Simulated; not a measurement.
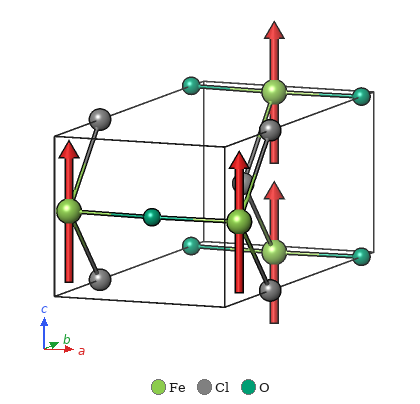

Figure: ball-and-stick view slightly off an axis. Thin lines show the simulation cell, with boundary atoms drawn in all their periodic places. Arrows are the site magnetic moments above 0.25 μB (those induced on non-metal atoms are left out); longer means larger, and red and blue are up and down (without spin-orbit coupling the axis itself is arbitrary).

This is the lowest state found for FeClO. Computational set-up: DFT, PAW plane waves, r2SCAN, wavefunction cutoff 500 eV, a 6×3×6 k-point grid, Fermi-Dirac smearing of 0.017 eV, collinear spins.

### Describe the spin arrangement.

Ferromagnetic (within this cell). Site moments: 2 Fe +3.7 μB. The net spin moment of the whole cell is 9.9 μB, including what lies between the atoms and on sites without an arrow.

Shown is a structure as deposited in the Crystallography Open Database, scaled to 100.4 % of the listed volume, as it stood before any relaxation. It went into a calculation with the program.

At this level of theory the cell isn't at rest (compressed, at 7 GPa), so its distances can differ from those at equilibrium, the more so the softer the solid, and its magnetic state may change on relaxation.

The run behind this (6 atoms in its input) took 2.3 min of wall time on one thread (processor not recorded). The program was a development build.
